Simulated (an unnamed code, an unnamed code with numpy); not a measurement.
## C (Diamond): Seebeck coefficient, 600 K against p-type doping, fitted and tested on a withheld row

System: C (Diamond), 2 C in the cell, space group Fd-3m. Cell as run: a = 2.522, b = 2.522, c = 2.522 Å, angles 60.0, 60.0, 60.0°, 2 atoms. From the study “Carriers in C (Diamond)”.

Method: DFT PBE, scalar-relativistic, plane waves, norm-conserving pseudopotentials (unnamed code). Settings shared by all rows: cutoff 1115.67 eV, Gaussian occupations. At 300 K and 1e18 cm⁻³ the holes give a Lorenz number of 2.26e-8 V²/K², against 1.86e-8 for one parabolic band: non-parabolic or further bands raise it, and so does an edge that the interpolation resolves poorly, so the value is rough. Semilocal functionals usually give gaps that are too small, and light masses that are too light along with them. The cell is held at the given size, where this functional leaves a pressure of 1.7 GPa; gaps, masses and elastic constants belong to that cell. Without spin–orbit coupling the valence top is threefold; the coupling would split off one band and change the heavy-hole masses.

Boltzmann transport in rigid bands with a constant relaxation time, without phonon drag. Mean of the diagonal.

Results; the value marked ? is withheld:

```csv
p-type doping (cm⁻³),"Seebeck coefficient, 600 K (μV/K)"
1.000e17,826.4
1.000e18,628.1
3.000e18,?
1.000e19,430.7
3.000e19,338.2
1.000e20,240.8
3.000e20,157.4
1.000e21,78.4
```

What Seebeck coefficient, 600 K should the row at p-type doping = 3.000e18 cm⁻³ hold? Fit a suitable law to the other rows.

**Law.** For a non-degenerate semiconductor the Seebeck coefficient moves by (k/e) ln 10 = 198 μV/K for each decade of carriers, a straight line in log10 n. Only rows with |S| over 200 μV/K (a picked bound, near the onset of degeneracy) and past any maximum of |S| are used. In symbols, S = c0 + c1 log10 n, with Seebeck coefficient, 600 K in μV/K.

**Fit.** Least squares on 5 rows: the means are 18.6954 for log10 n and 492.84 for the value; the sums about the means are Sxx = 5.76362 and Sxy = -1128.18. So c1 = Sxy/Sxx = -195.742 and c0 = 492.84 − c1 × 18.6954 = 4152.32.

| p-type doping (cm⁻³) | log10 n | computed | fit | computed − fit |
| --- | --- | --- | --- | --- |
| 1.000e17 | 17 | 826.4 | 824.71 | 1.69 |
| 1.000e18 | 18 | 628.1 | 628.96 | -0.86 |
| 1.000e19 | 19 | 430.7 | 433.22 | -2.52 |
| 3.000e19 | 19.477 | 338.2 | 339.85 | -1.65 |
| 1.000e20 | 20 | 240.8 | 237.48 | 3.32 |

The slope is -196 μV/K a decade, 99 % of the non-degenerate 198.

**Prediction.** At p-type doping = 3.000e18 cm⁻³, log10 n = 18.477, so the law predicts 535.60 μV/K. The computed value is 533.6 μV/K, 2.00 below the prediction (0.4 % of it). The row lies between fitted rows, so this is an interpolation. The miss is about equal to the rms residual of the fit, 2.18.

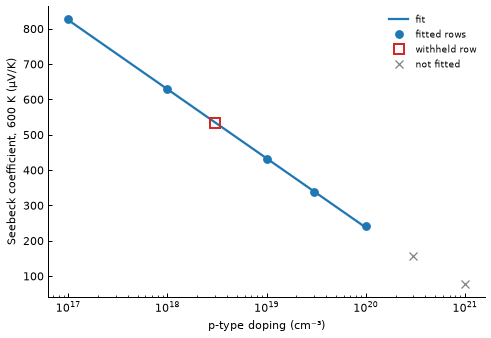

The rows, the fitted law and the withheld row.

Measured cost of this study's runs, whether or not they are used above (unnamed code, PBE, C, 2 atoms, cutoff 1115.7 eV), all on 4 threads of Arm Neoverse V1, shared host:

| run | k-mesh | dense mesh | runs | wall time |
| --- | --- | --- | --- | --- |
| SCF | 8×8×8 | – | 1 | 0.32 s |
| SCF | 12×12×12 | – | 1 | 0.7 s |
| SCF, dense-mesh levels and bands, from a saved state | 12×12×12 | 24×24×24 | 1 | 2.3 s |
| SCF and states at listed k-points, from a saved state | 12×12×12 | – | 3 | 0.66 to 0.99 s each |

[Launcher and loader lines and one remark on files are left out of these logs.]

[Logs are printed without paths, hosts, clocks, repeated set-up lines and the standing remarks that a program may print on its own settings, such as how far it seeks lower states.]

[Hosts, paths, dates, database ids (printed as entryN), source tags and the programs' standing remarks are cut or masked in the printed files.]
